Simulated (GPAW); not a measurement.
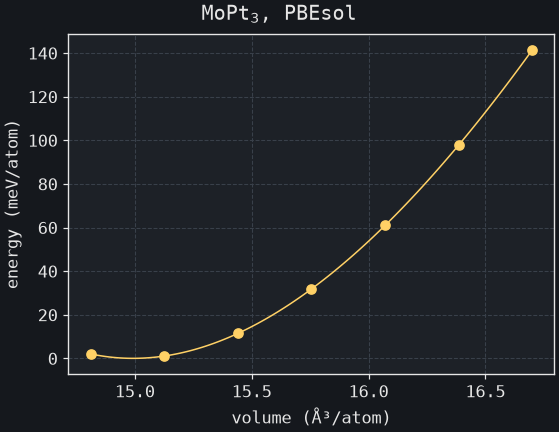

Energy against volume for MoPt₃, space group Pm-3m (No. 221).

A third-order Birch–Murnaghan fit gives V0 = 14.99 Å³/atom, B0 = 290 GPa and B′ = 5.1. The energy is 2 meV/atom at volume 14.81 Å³/atom and 141 meV/atom at 16.70 Å³/atom; the lowest computed point is at volume 15.13 Å³/atom (1 meV/atom).

How it was computed, with GPAW 26.7.0: PAW DFT in plane waves, on a grid or in atomic orbitals, no spin polarisation; energies at scaled volumes of the given cell, shape and fractions fixed, counted from the fit's minimum, third-order Birch-Murnaghan fit. Level: PBEsol.

- k mesh: 7×7×7
- occupations: Fermi–Dirac
- smearing width: 0.05 eV
- potentials: PAW data sets made by gpaw setup for the functional
- wave cutoff: 600 eV
- program settings: basis pw

Cell as given: a = 3.980 Å, b = 3.980 Å, c = 3.980 Å, α = 90.00°, β = 90.00°, γ = 90.00°; 4 atoms.

Caveats: spin-orbit coupling left out, heavy elements.

The PBEsol equation of state behind this (4 atoms in its input) took 5.2 min of wall time on one thread of Arm Neoverse V2. The host was shared, so the time is rough.
